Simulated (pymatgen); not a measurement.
# Indexing a cubic powder pattern

A cubic substance gives the powder pattern below with Co Kα₁ radiation (1.7890 Å). The first seven lines stand at 2θ = 25.71°, 36.68°, 45.34°, 52.85°, 59.68°, 66.05° and 78.00°. What is the lattice, and how long is the edge of its cell?

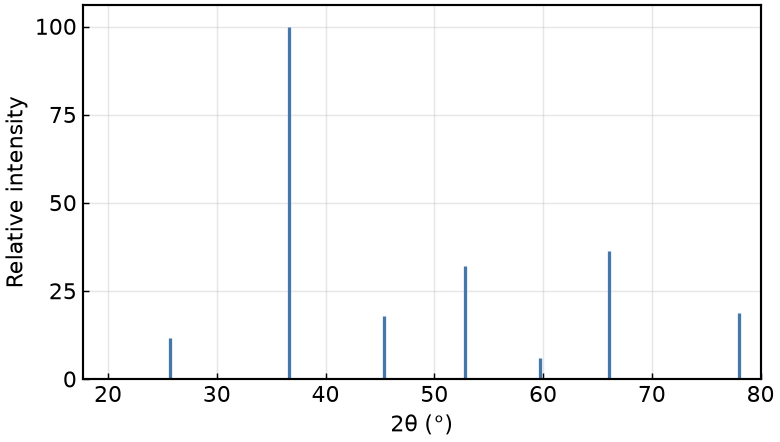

## Working

For a cubic cell sin² θ = λ²(h² + k² + l²)/(4a²), so the values of sin² θ stand to each other as sums of three squares. Divided by the first they are whole numbers already:

| 2θ (°) | sin² θ | ratio to the first | whole number | hkl | a (Å) |
| --- | --- | --- | --- | --- | --- |
| 25.71 | 0.04950 | 1.000 | 1 | 100 | 4.020 |
| 36.68 | 0.09901 | 2.000 | 2 | 110 | 4.020 |
| 45.34 | 0.14855 | 3.001 | 3 | 111 | 4.020 |
| 52.85 | 0.19805 | 4.001 | 4 | 200 | 4.020 |
| 59.68 | 0.24759 | 5.002 | 5 | 210 | 4.020 |
| 66.05 | 0.29703 | 6.001 | 6 | 211 | 4.020 |
| 78.00 | 0.39604 | 8.001 | 8 | 220 | 4.020 |

The sums are 1, 2, 3, 4, 5, 6, 8. Lines such as (100), which mixes even and odd indices and has an odd sum, rule out both face and body centring, so the lattice is primitive. Each line then gives a = λ√(h² + k² + l²)/(2 sin θ); the mean is 4.020 Å. The lines were computed for BaFeO₃ (space group Pm3̄m) with a = 4.020 Å. Lines under 0.5 % of the strongest are left out.

The run (pymatgen, X-ray powder pattern, BaFeO3) took 1.4 s on 1 thread of Arm Neoverse V2, shared host.
